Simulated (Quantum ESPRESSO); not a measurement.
# Monolayer GaS: surface electronic structure, part 4 of 9

Aim: the bands that angle-resolved photoemission would see on monolayer GaS, and the vacuum level.

Quantum ESPRESSO 7.5; DFT, PBE, plane waves, ultrasoft GBRV pseudopotentials, scalar-relativistic (the session's first sound run).

So far, gap on the k-mesh (eV): step 2 (the crystal that the slab is cut from: self-consistent run) 1.58.

## Step 5: Relaxation

System of this step: GaS. The cell holds 4 atoms: 2 S and 2 Ga. Cell: a = 3.585 Å, b = 3.585 Å, c = 19.650 Å, α = 90.0°, β = 90.0°, γ = 120.0°. It derives from GaS. How the cell was made: sheets cut from a layered crystal; 1 sheet. Regions: L1, 1 atom (1 S); L2, 1 atom (1 Ga); L3, 1 atom (1 Ga); rest, 1 atom (1 S). Vacuum lies along c.

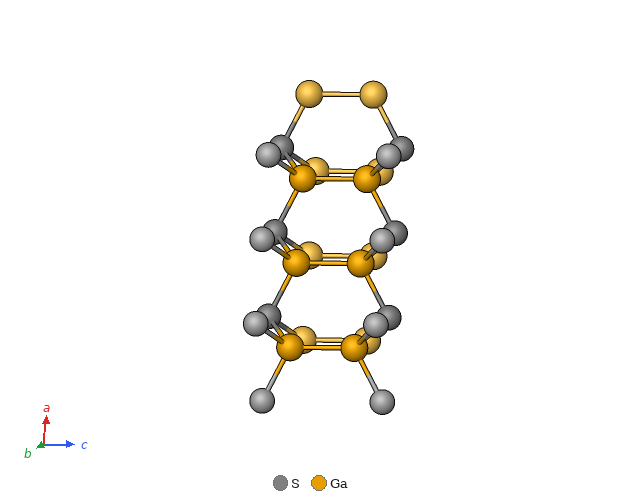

The cell of this step (sulfur grey, gallium orange). 3×1×1 cells are drawn. Some periodic images of atoms are drawn too.

The cut or typed positions aren't at rest, and spectra shift with geometry, so the relaxation comes first. A dispersion term is on.

relax.in

```
&control
  calculation = 'vc-relax'
  prefix = 'pes'
  outdir = './tmp'
  pseudo_dir = './pp'
  tprnfor = .true.
  nstep = 45
  forc_conv_thr = 0.00117
/
&system
  ibrav = 0
  nat = 4
  ntyp = 2
  ecutwfc = 40.0
  ecutrho = 200.0
  occupations = 'smearing'
  nbnd = 33
  smearing = 'fd'
  degauss = 0.00147
  vdw_corr = 'dft-d3'
  dftd3_version = 4
/
&electrons
  conv_thr = 4e-09
  mixing_beta = 0.3
  electron_maxstep = 120
  mixing_mode = 'local-TF'
/
&ions
/
&cell
  cell_dofree = '2Dxy'
/
ATOMIC_SPECIES
S 32.0600 s_pbe_v1.4.uspp.F.UPF
Ga 69.7230 ga_pbe_v1.4.uspp.F.UPF
CELL_PARAMETERS angstrom
 3.585000000 0.000000000 0.000000000
 -1.792500000 3.104701073 0.000000000
 0.000000000 0.000000000 19.650000000
ATOMIC_POSITIONS crystal
S 0.666666667 0.333333333 0.618320611
Ga 0.333333333 0.666666667 0.563104326
Ga 0.333333333 0.666666667 0.436895674
S 0.666666667 0.333333333 0.381679389
K_POINTS automatic
6 6 1 0 0 0
```

Started as:

```bash
OMP_NUM_THREADS=1 mpirun -n 8 pw.x -nk 4 -in relax.in > relax.out
```

What it wrote:

```text
[banner, memory and clock lines left out]
Program PWSCF v.7.5 starts

          URL

     Message from routine setup:
     using ibrav=0 with symmetry is DISCOURAGED, use correct ibrav instead

     bravais-lattice index     =            0
     lattice parameter (alat)  =       6.7747  a.u.
     unit-cell volume          =    1475.9380 (a.u.)^3
     number of atoms/cell      =            4
     number of atomic types    =            2
     number of electrons       =        50.00
     number of Kohn-Sham states=           33
     kinetic-energy cutoff     =      40.0000  Ry
     charge density cutoff     =     200.0000  Ry
     scf convergence threshold =      4.0E-09
     mixing beta               =       0.3000
     number of iterations used =            8  local-TF  mixing
     energy convergence thresh.=      1.0E-04
     force convergence thresh. =      1.2E-03
     press convergence thresh. =      5.0E-01
     Exchange-correlation=  SLA  PW   PBX  PBC
                           (   1   4   3   4   0   0   0)
     nstep                     =           45

     celldm(1)=   6.774668  celldm(2)=   0.000000  celldm(3)=   0.000000
     celldm(4)=   0.000000  celldm(5)=   0.000000  celldm(6)=   0.000000

     crystal axes: (cart. coord. in units of alat)
               a(1) = (   1.000000   0.000000   0.000000 )
               a(2) = (  -0.500000   0.866025   0.000000 )
               a(3) = (   0.000000   0.000000   5.481172 )

     reciprocal axes: (cart. coord. in units 2 pi/alat)
               b(1) = (  1.000000  0.577350 -0.000000 )
               b(2) = (  0.000000  1.154701  0.000000 )
               b(3) = (  0.000000 -0.000000  0.182443 )

     PseudoPot. # 1 for S  read from file:
     ./pp/s_pbe_v1.4.uspp.F.UPF
     Pseudo is Ultrasoft + core correction, Zval =  6.0
     Generated by new atomic code, or converted to UPF format
     Using radial grid of  907 points,  6 beta functions with:
                l(1) =   0
                l(2) =   0
                l(3) =   1
                l(4) =   1
                l(5) =   2
                l(6) =   2
     Q(r) pseudized with  8 coefficients,  rinner =    1.300   1.300   1.300
                                                       1.300   1.300

     PseudoPot. # 2 for Ga read from file:
     ./pp/ga_pbe_v1.4.uspp.F.UPF
     Pseudo is Ultrasoft + core correction, Zval = 19.0
     Generated by new atomic code, or converted to UPF format
     Using radial grid of  871 points,  6 beta functions with:
                l(1) =   0
                l(2) =   0
                l(3) =   1
                l(4) =   1
                l(5) =   2
                l(6) =   2
     Q(r) pseudized with  8 coefficients,  rinner =    1.250   1.250   1.250
                                                       1.250   1.250

     atomic species   valence    mass     pseudopotential
     S                 6.00    32.06000     S ( 1.00)
     Ga               19.00    69.72300     Ga( 1.00)

     12 Sym. Ops. (no inversion) found

   Cartesian axes

     site n.     atom                  positions (alat units)
         1        S      tau(   1) = (   0.5000000   0.2886751   3.3891213  )
         2        Ga     tau(   2) = (  -0.0000000   0.5773503   3.0864714  )
         3        Ga     tau(   3) = (  -0.0000000   0.5773503   2.3947001  )
         4        S      tau(   4) = (   0.5000000   0.2886751   2.0920502  )

     DFT-D3 Dispersion Correction (3-body terms):
       Reference C6 values for interpolation:

         atom   Coordination number   C6
         S          0.000           268.01
         S          0.995           261.99
         S          1.990           251.62
         Ga         0.000           967.50
         Ga         0.960           843.30
         Ga         1.931           515.75
         Ga         2.923           344.63

       Values used:

         atom   Coordination number  R0_AB[au]  C6      C8
         S          3.085            3.128    251.62  12327.26
         Ga         4.352            3.740    344.63  38742.75
         Ga         4.352            3.740    344.63  38742.75
         S          3.085            3.128    251.62  12327.26

         Molecular C6 ( Ry / a.u.^6 ) =      4729.62

     number of k points=     7  Fermi-Dirac smearing, width (Ry)=  0.0015
                       cart. coord. in units 2pi/alat
        k(    1) = (   0.0000000   0.0000000   0.0000000), wk =   0.0555556
        k(    2) = (   0.0000000   0.1924501   0.0000000), wk =   0.3333333
        k(    3) = (   0.0000000   0.3849002   0.0000000), wk =   0.3333333
        k(    4) = (   0.0000000  -0.5773503   0.0000000), wk =   0.1666667
        k(    5) = (   0.1666667   0.2886751   0.0000000), wk =   0.3333333
        k(    6) = (   0.1666667   0.4811252   0.0000000), wk =   0.6666667
        k(    7) = (   0.3333333   0.5773503   0.0000000), wk =   0.1111111

     Dense  grid:    70463 G-vectors     FFT dimensions: (  32,  32, 180)

     Smooth grid:    50603 G-vectors     FFT dimensions: (  27,  27, 150)

     Initial potential from superposition of free atoms

     starting charge      47.9999, renormalised to      50.0000

     negative rho (up, down):  2.188E-03 0.000E+00
     Starting wfcs are   32 randomized atomic wfcs +    1 random wfcs

     per-process dynamical memory:    61.5 Mb

     Self-consistent Calculation

     iteration #  1     ecut=    40.00 Ry     beta= 0.30
     Davidson diagonalization with overlap
     ethr =  1.00E-02,  avg # of iterations =  7.0

     negative rho (up, down):  4.374E-03 0.000E+00

     total energy              =    -879.50718558 Ry
     estimated scf accuracy    <       9.37047261 Ry

     iteration #  2     ecut=    40.00 Ry     beta= 0.30
     Davidson diagonalization with overlap
     ethr =  1.00E-02,  avg # of iterations =  1.7

     negative rho (up, down):  9.020E-03 0.000E+00

     total energy              =    -878.84342787 Ry
     estimated scf accuracy    <       2.77356592 Ry

     iteration #  3     ecut=    40.00 Ry     beta= 0.30
     Davidson diagonalization with overlap
     ethr =  5.55E-03,  avg # of iterations =  2.0

     negative rho (up, down):  1.665E-02 0.000E+00

     total energy              =    -879.04572930 Ry
     estimated scf accuracy    <       0.30343103 Ry

     iteration #  4     ecut=    40.00 Ry     beta= 0.30
     Davidson diagonalization with overlap
     ethr =  6.07E-04,  avg # of iterations =  4.3

     negative rho (up, down):  2.087E-02 0.000E+00

     total energy              =    -879.08673720 Ry
     estimated scf accuracy    <       0.14508964 Ry

[...]
atomic species   valence    mass     pseudopotential
     S                 6.00    32.06000     S ( 1.00)
     Ga               19.00    69.72300     Ga( 1.00)

     12 Sym. Ops. (no inversion) found

   Cartesian axes

     site n.     atom                  positions (alat units)
         1        S      tau(   1) = (   0.4998699   0.2886000   3.3892960  )
         2        Ga     tau(   2) = (  -0.0000000   0.5772001   3.0827399  )
         3        Ga     tau(   3) = (  -0.0000000   0.5772001   2.3984316  )
         4        S      tau(   4) = (   0.4998699   0.2886000   2.0918756  )

     DFT-D3 Dispersion Correction (3-body terms):
       Reference C6 values for interpolation:

         atom   Coordination number   C6
         S          0.000           268.01
         S          0.995           261.99
         S          1.990           251.62
         Ga         0.000           967.50
         Ga         0.960           843.30
         Ga         1.931           515.75
         Ga         2.923           344.63

       Values used:

         atom   Coordination number  R0_AB[au]  C6      C8
         S          3.082            3.128    251.62  12327.26
         Ga         4.358            3.740    344.63  38742.75
         Ga         4.358            3.740    344.63  38742.75
         S          3.082            3.128    251.62  12327.26

         Molecular C6 ( Ry / a.u.^6 ) =      4729.62

     number of k points=     7  Fermi-Dirac smearing, width (Ry)=  0.0015
                       cart. coord. in units 2pi/alat
        k(    1) = (   0.0000000   0.0000000   0.0000000), wk =   0.0555556
        k(    2) = (  -0.0000000   0.1925002   0.0000000), wk =   0.3333333
        k(    3) = (  -0.0000000   0.3850003   0.0000000), wk =   0.3333333
        k(    4) = (   0.0000000  -0.5775005   0.0000000), wk =   0.1666667
        k(    5) = (   0.1667100   0.2887502   0.0000000), wk =   0.3333333
        k(    6) = (   0.1667100   0.4812504   0.0000000), wk =   0.6666667
        k(    7) = (   0.3334201   0.5775005   0.0000000), wk =   0.1111111

     Dense  grid:    70463 G-vectors     FFT dimensions: (  32,  32, 180)

     Smooth grid:    50579 G-vectors     FFT dimensions: (  27,  27, 150)

     Initial potential from superposition of free atoms

     starting charge      47.9999, renormalised to      50.0000

[...]
Starting wfcs are   32 randomized atomic wfcs +    1 random wfcs

     per-process dynamical memory:    63.8 Mb

     Self-consistent Calculation

[...]
c_bands:  2 eigenvalues not converged
     c_bands:  2 eigenvalues not converged
[...]
total energy              =    -879.12986796 Ry
[...]
iteration # 13     ecut=    40.00 Ry     beta= 0.30
     Davidson diagonalization with overlap
     ethr =  6.70E-08,  avg # of iterations =  2.7

[...]
total energy              =    -879.12987666 Ry
     estimated scf accuracy    <       0.00000044 Ry

     iteration # 14     ecut=    40.00 Ry     beta= 0.30
     Davidson diagonalization with overlap
     ethr =  8.78E-10,  avg # of iterations =  5.4

[...]
total energy              =    -879.12987590 Ry
     estimated scf accuracy    <       0.00000189 Ry

     iteration # 15     ecut=    40.00 Ry     beta= 0.30
     Davidson diagonalization with overlap
     ethr =  8.78E-10,  avg # of iterations =  2.9

     negative rho (up, down):  3.349E-04 0.000E+00

     total energy              =    -879.12987630 Ry
     estimated scf accuracy    <       0.00000001 Ry

     iteration # 16     ecut=    40.00 Ry     beta= 0.30
     Davidson diagonalization with overlap
     ethr =  2.81E-11,  avg # of iterations =  2.1

     negative rho (up, down):  3.315E-04 0.000E+00

     total energy              =    -879.12987631 Ry
     estimated scf accuracy    <       0.00000002 Ry

     iteration # 17     ecut=    40.00 Ry     beta= 0.30
     Davidson diagonalization with overlap
     ethr =  2.81E-11,  avg # of iterations =  2.0

     negative rho (up, down):  3.303E-04 0.000E+00

     total energy              =    -879.12987630 Ry
     estimated scf accuracy    <          6.3E-10 Ry

     iteration # 18     ecut=    40.00 Ry     beta= 0.30
     Davidson diagonalization with overlap
     ethr =  1.27E-12,  avg # of iterations =  4.1

     negative rho (up, down):  3.297E-04 0.000E+00

     total energy              =    -879.12987630 Ry
     estimated scf accuracy    <          2.0E-10 Ry

     iteration # 19     ecut=    40.00 Ry     beta= 0.30
     Davidson diagonalization with overlap
     ethr =  3.90E-13,  avg # of iterations =  2.9

     negative rho (up, down):  3.292E-04 0.000E+00

     total energy              =    -879.12987629 Ry
     estimated scf accuracy    <          5.5E-11 Ry

     iteration # 20     ecut=    40.00 Ry     beta= 0.30
     Davidson diagonalization with overlap
     ethr =  1.10E-13,  avg # of iterations =  2.0

     negative rho (up, down):  3.275E-04 0.000E+00

     End of self-consistent calculation

          k = 0.0000 0.0000 0.0000 (  6279 PWs)   bands (ev):

[...]
5.5244

          k =-0.0000 0.1925 0.0000 (  6266 PWs)   bands (ev):

[...]
5.8695

          k =-0.0000 0.3850 0.0000 (  6304 PWs)   bands (ev):

[...]
6.9065

          k = 0.0000-0.5775 0.0000 (  6342 PWs)   bands (ev):

[...]
7.7460

          k = 0.1667 0.2888 0.0000 (  6297 PWs)   bands (ev):

[...]
6.0597

          k = 0.1667 0.4813 0.0000 (  6297 PWs)   bands (ev):

   -94.8966 -94.8963 -94.8955 -94.8952 -94.8583 -94.8439 -15.6548 -15.5843
   -15.4422 -15.3787 -15.3158 -15.2645 -15.2601 -15.2003 -15.1623 -15.0337
   -12.9785 -12.8453  -7.7960  -6.9161  -4.6573  -4.1369  -4.0082  -3.0865
    -2.2416   1.7710   2.2803   3.6992   4.2701   4.5456   6.1308   6.9350
     7.0550

          k = 0.3334 0.5775 0.0000 (  6333 PWs)   bands (ev):

   -94.8965 -94.8965 -94.8955 -94.8955 -94.8583 -94.8439 -15.6602 -15.5943
   -15.4397 -15.3893 -15.3022 -15.2722 -15.2643 -15.1860 -15.1760 -15.0279
   -12.6848 -12.5855  -7.8693  -6.9992  -5.4415  -5.0517  -3.5152  -2.8928
    -2.6816   1.4013   2.5452   3.6492   4.4392   6.0109   6.9832   7.4289
     7.5437

     the Fermi energy is    -0.1043 ev

!    total energy              =    -879.12987629 Ry
     estimated scf accuracy    <          3.6E-12 Ry
     smearing contrib. (-TS)   =       0.00000000 Ry
     internal energy E=F+TS    =    -879.12987629 Ry

     The total energy is F=E-TS. E is the sum of the following terms:
     one-electron contribution =   -3258.19579154 Ry
     hartree contribution      =    1631.61580783 Ry
     xc contribution           =    -113.99484770 Ry
     ewald contribution        =     861.50558486 Ry
     DFT-D3 Dispersion         =      -0.06062974 Ry

     convergence has been achieved in  20 iterations

     negative rho (up, down):  3.275E-04 0.000E+00

     Forces acting on atoms (cartesian axes, Ry/au):

     atom    1 type  1   force =     0.00000000    0.00000000   -0.00067372
     atom    2 type  2   force =     0.00000000    0.00000000   -0.00014943
     atom    3 type  2   force =     0.00000000    0.00000000    0.00014943
     atom    4 type  1   force =     0.00000000    0.00000000    0.00067372

     Total force =     0.000976     Total SCF correction =     0.000007

     Computing stress (Cartesian axis) and pressure

     negative rho (up, down):  3.275E-04 0.000E+00
          total   stress  (Ry/bohr**3)                   (kbar)     P=       -1.04
  -0.00000229  -0.00000000   0.00000000           -0.34       -0.00        0.00
  -0.00000000  -0.00000229   0.00000000           -0.00       -0.34        0.00
   0.00000000   0.00000000  -0.00001664            0.00        0.00       -2.45

     XML data file, charge density, pseudopotentials, collected wavefunctions

                                        0.00s GPU  (     812 calls)
```

Run time: 54 s. Hardware: 8 MPI ranks of Arm Neoverse V2, shared host; 7.2 min of CPU time.

Step by step:

```tsv
step	energy less that of the first step (eV)	largest force (eV/Å)	volume (Å³)
1	0.0000	0.2853	218.71
2	-0.0028	0.1489	218.79
3	-0.0037	0.0358	218.81
4	-0.0037	0.0302	218.75
5	-0.0038	0.0249	218.69
6	-0.0039	0.0173	218.60
7	-0.0037	0.0173	218.60
```

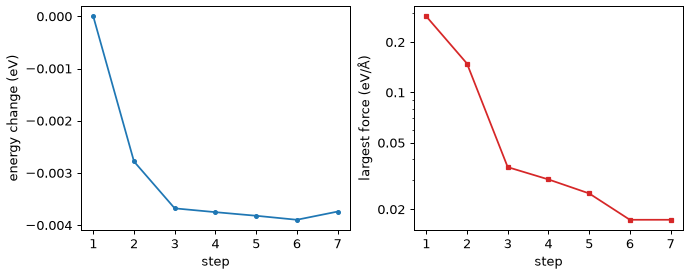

Energy and largest force along the relaxation.

```tsv
cell as run	before	after	change
a (Å)	3.585	3.584	-0.0 %
b (Å)	3.585	3.584	-0.0 %
```

The atoms that moved most (Å, along periodic axes as changes of fractional coordinates times the final cell, across vacuum about the mean position):

```tsv
atom	dx	dy	dz	length
Ga2	0.000	0.000	-0.013	0.013
Ga3	0.000	0.000	0.013	0.013
```

Final coordinates:

```cif
data_structure
_symmetry_space_group_name_H-M 'P 1'
_symmetry_Int_Tables_number 1
_cell_length_a 3.5841
_cell_length_b 3.5841
_cell_length_c 19.6500
_cell_angle_alpha 90.000
_cell_angle_beta 90.000
_cell_angle_gamma 120.000
_cell_volume 218.60
loop_
_atom_site_label
_atom_site_type_symbol
_atom_site_fract_x
_atom_site_fract_y
_atom_site_fract_z
_atom_site_occupancy
S1 S 0.66667 0.33333 0.61835 1
Ga2 Ga 0.33333 0.66667 0.56242 1
Ga3 Ga 0.33333 0.66667 0.43758 1
S4 S 0.66667 0.33333 0.38165 1
```

A gap read on the k-mesh alone can miss the band edges.

Numbers from this step:

- free energy: -11961.1713 eV
- Fermi energy: -0.1043 eV
- pressure: -0.1040 GPa
- gap on the k-mesh: 2.570 eV

The relaxation ends with a largest force of 0.017 eV/Å.

(Continued in part 5 of 9.)

[Logs are printed without paths, hosts, clocks, repeated set-up lines and the standing remarks that a program may print on its own settings, such as how far it seeks lower states.]

[Hosts, paths, dates, database ids (printed as entryN), source tags and the programs' standing remarks are cut or masked in the printed files.]

[Maps of the electrostatic potential energy from the unnamed code leave out the sawtooth potential of an applied field or a dipole correction, so their vacuum need not be flat; work functions include it.]
